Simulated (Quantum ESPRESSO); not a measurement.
# Energy-loss spectra of PbS (Galena) at finite momentum, part 2 of 2

What would EELS show for PbS (Galena) at finite q? The cell comes from an older database entry, whose edges can differ from later determinations, mostly by under a per cent.

Quantum ESPRESSO 7.5; DFT, PBE, plane waves with norm-conserving potentials (PseudoDojo), scalar-relativistic, Liouville-Lanczos linear response at finite momentum transfer.

So far. Step 2 (Ground state): There is a gap, 0.96 eV on this mesh (points off the mesh can give less).

The database entry behind the starting cell differs from later determinations by our own check (about 0.1 % short), so it need not match the best structure at ambient conditions.

## Step 4: Loss function, TDDFT (continued)

The loss function −Im 1/ε(q,E), q = 0.30 Å⁻¹ has structure finer than the step of the table below, so its rows give means over 5 eV, whole bins alone (the curve runs from 0 to 40 eV). Peaks (eV: height): 14.6: 1.63.

|q| = 0.30 Å⁻¹. The momentum lies along (1.00, 0.00, 0.00); sum at mesh points, not converged in k. The loss function −Im 1/ε(q,E), q = 0.30 Å⁻¹ by energy loss; means over each step:

| energy loss (eV) | loss function −Im 1/ε(q,E), q = 0.30 Å⁻¹ |
| --- | --- |
| 5 | 0.0870 |
| 10 | 0.475 |
| 15 | 1.35 |
| 20 | 0.817 |
| 25 | 0.602 |
| 30 | 0.343 |
| 35 | 0.182 |

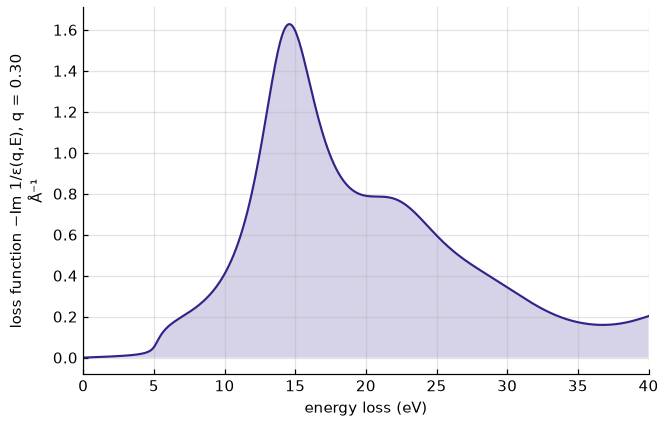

Loss function −Im 1/ε(q,E), q = 0.30 Å⁻¹ against energy loss.

## Step 5: Loss function, RPA

The inverse dielectric function at finite momentum is what electrons and inelastic X-rays measure.

Contents of eels.in:

```
&lr_input
  prefix = 'x'
  outdir = './tmp'
  restart = .false.
/
&lr_control
  calculator = 'lanczos'
  itermax = 300
  q1 = 0.20026
  q2 = 0.0
  q3 = 0.0
  approximation = 'RPA_with_CLFE'
  pseudo_hermitian = .true.
/
```

Contents of spectrum.in:

```
&lr_input
  prefix = 'x'
  outdir = './tmp'
  eels = .true.
  itermax0 = 300
  itermax = 20000
  extrapolation = 'osc'
  epsil = 0.02205
  units = 1
  start = 0.0
  end = 40
  increment = 0.08
/
```

Launch:

```console
> mpirun -n 4 turbo_eels.x -nk 4 -in eels.in
> turbo_spectrum.x -in spectrum.in
```

What it wrote:

```text
[banner, memory and clock lines left out]

     IMPORTANT: XC functional enforced from input :
     Exchange-correlation= PBE
                           (   1   4   3   4   0   0   0)
     Any further DFT definition will be discarded

     G-vector sticks info

     I. Timrov, N. Vast, R. Gebauer, and S. Baroni,
     Electron energy loss and inelastic x-ray scattering cross sections
     from time-dependent density-functional perturbation theory
     Phys. Rev. B 88, 064301 (2013); ibid. 91, 139901 (2015).

     I. Timrov, N. Vast, R. Gebauer, and S. Baroni,
[...]
Lanczos iteration:    299
     alpha(00000299)=  0.000000
     beta (00000299)= 34.995936
     gamma(00000299)= 34.995936
     z1=       1  0.000000000000000E+00  0.000000000000000E+00

     Lanczos iteration:    300
     alpha(00000300)=  0.000000
     beta (00000300)= 35.508374
     gamma(00000300)= 35.508374
     z1=       1 -0.598693557964466E-02 -0.709059806990620E-15
     End of Lanczos iterations

     Finished linear response calculation...

                                        0.00s GPU  (     150 calls)
                                        0.00s GPU  (    2700 calls)

     US routines

     EELS routines
                                        0.00s GPU  (     150 calls)
```

The job ended after 6.7 min (4 MPI ranks of Arm Neoverse N1, shared host; peak memory 0.18 GiB).

Numbers from this step:

- f-sum rule violated by: 54.41 %
- centre of weight of the strongest loss peak in the window: 14.78 eV

The loss function −Im 1/ε(q,E), q = 0.30 Å⁻¹ has structure finer than the step of the table below, so its rows give means over 5 eV, whole bins alone (the curve runs from 0 to 40 eV). Peaks (eV: height): 14.4: 1.55.

|q| = 0.30 Å⁻¹. The momentum lies along (1.00, 0.00, 0.00); sum at mesh points, not converged in k. Loss function −Im 1/ε(q,E), q = 0.30 Å⁻¹ against energy loss; means over each step:

| energy loss (eV) | loss function −Im 1/ε(q,E), q = 0.30 Å⁻¹ |
| --- | --- |
| 5 | 0.0872 |
| 10 | 0.505 |
| 15 | 1.30 |
| 20 | 0.778 |
| 25 | 0.583 |
| 30 | 0.369 |
| 35 | 0.179 |

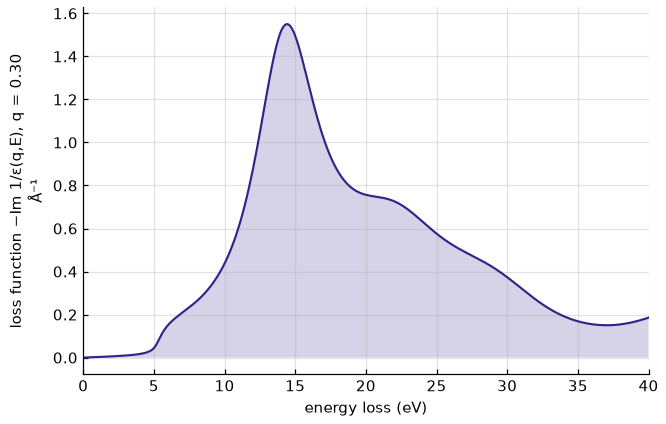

Loss function −Im 1/ε(q,E), q = 0.30 Å⁻¹ against energy loss.

The centre of weight of the strongest loss peak goes from 14.9 to 14.8 eV, at about the same cost.

## Step 6: Summary of results

| Property | Result |
| --- | --- |
| centre of weight of the strongest loss peak in the window (loss function, TDDFT, q = 0.30 per Å) | 14.9 eV |
| centre of weight of the strongest loss peak in the window (loss function, RPA, q = 0.30 per Å) | 14.8 eV |

The centre of weight of the loss peak changes by under 1 % in “loss function, RPA”. At q = 0.30 Å⁻¹ the loss function has distinct maxima near 14.6 eV. Heights and fine structure depend on the k-mesh and the broadening typed, and on the length of the Lanczos chain. Spin-orbit coupling is left out although heavy atoms are present. The window ends at 40 eV, and stronger loss can lie above it. Excitons are missing, and the PBE gap shifts the onset of loss.

[Machine, clock, banner and «Message from routine» lines are left out of the logs.]

[Logs are printed without paths, hosts, clocks, repeated set-up lines and the standing remarks that a program may print on its own settings, such as how far it seeks lower states.]

[Hosts, paths, dates, database ids (printed as entryN), source tags and the programs' standing remarks are cut or masked in the printed files.]
